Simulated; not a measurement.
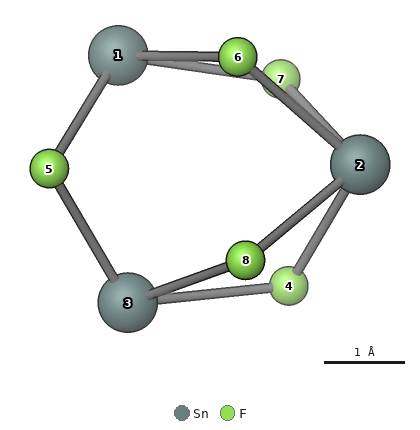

Figure 1. The structure as given in the input (ball-and-stick view, seen at a tilt; atoms are numbered from 1 in the order of the input). Sticks mark near contacts.

Single-point calculation, with input and output: Sn3F5

- system: Sn3F5, multiplicity 6
- method: UKS BHLYP-d4/def2-TZVPP

Some settings of this run were made unusual or wrong on purpose. The geometry comes from this level: r2SCAN-D4/def2-SVP.

Input file:
```yaml
crystal:
  periodic: [false, false, false]
  atoms:
    - {symbol: Sn, position_ang: [-1.610567, 0.198279, -1.129908]}
    - {symbol: Sn, position_ang: [0.757515, 1.315508, 1.065663]}
    - {symbol: Sn, position_ang: [0.902628, -1.632055, -0.656843]}
    - {symbol: F, position_ang: [1.961487, 0.326077, -0.409660]}
    - {symbol: F, position_ang: [-1.267770, -1.823726, -0.321733]}
    - {symbol: F, position_ang: [-1.334769, 0.632246, 0.934511]}
    - {symbol: F, position_ang: [-0.141590, 1.857691, -0.805860]}
    - {symbol: F, position_ang: [0.733067, -0.874009, 1.323830]}
basis:
  gaussian: {orbitals: def2-TZVPP, nuclear_model: gaussian}
magnetization: {spin_polarized: true, initial_magnetization: 5}
hamiltonian: {xc: {name: BHLYP}, dispersion: d4}
```

Launch command:
```bash
dft run in.yaml --threads 4 --pin off --events-out ev --progress --plain --max-ram 6963MiB
```

What the program printed:
```
Functional definition: BHLYP
  name "BHLYP"
  cite "Becke, J. Chem. Phys. 98, 1372 (1993) doi:10.1063/1.464304"
  cite "Becke, Phys. Rev. A 38, 3098 (1988) doi:10.1103/PhysRevA.38.3098"
  cite "Lee, Yang & Parr, Phys. Rev. B 37, 785 (1988) doi:10.1103/PhysRevB.37.785"
  parameter a = 0.5
  exchange = (1 - a)*b88_x + a*exact_x
  correlation = lyp_c
2327 factors; their error is unknown
mean field evaluation 1: about -31060.7396 eV, gradient 5.3e1 eV
mean field evaluation 2: about -31044.4313 eV, gradient 9.0e1 eV
mean field evaluation 4: about -31069.9448 eV, gradient 5.8e0 eV
mean field evaluation 8: about -31070.1435 eV, gradient 3.6e-1 eV
mean field evaluation 16: about -31070.7288 eV, gradient 9.4e-1 eV
mean field evaluation 32: about -31071.3400 eV, gradient 3.6e-1 eV
mean field -31071.39896561 eV, -1141.8528510357 hartree, gradient 7.0e-6 eV, S^2 8.764474; 6 other end points of the search recorded, 0 dependent functions left out
reference -31071.39915326 eV, -1141.8528579315 hartree; 58, 53 occupied and 247, 252 virtual orbitals, 2327 factors
Total energy: -31072.00835178 eV, -1141.8752455642 hartree
```

Outcome:

- outcome: converged
- total energy: −31072.0084 eV
- mean-field energy: −31071.3992 eV
- dispersion energy: −0.6092 eV
- ⟨S²⟩: 8.764
- SCF solution under orbital rotations: stable
- hardware: 4 threads of Intel Xeon @ 2.90GHz, 15 GiB of memory available, shared host
- wall time: 62 s (CPU time 4 min)
- peak memory: 3 GiB

Diagnosis:

The input was spoiled on purpose: spin. The program still converged, but the numbers can't be taken as results for the intended system.
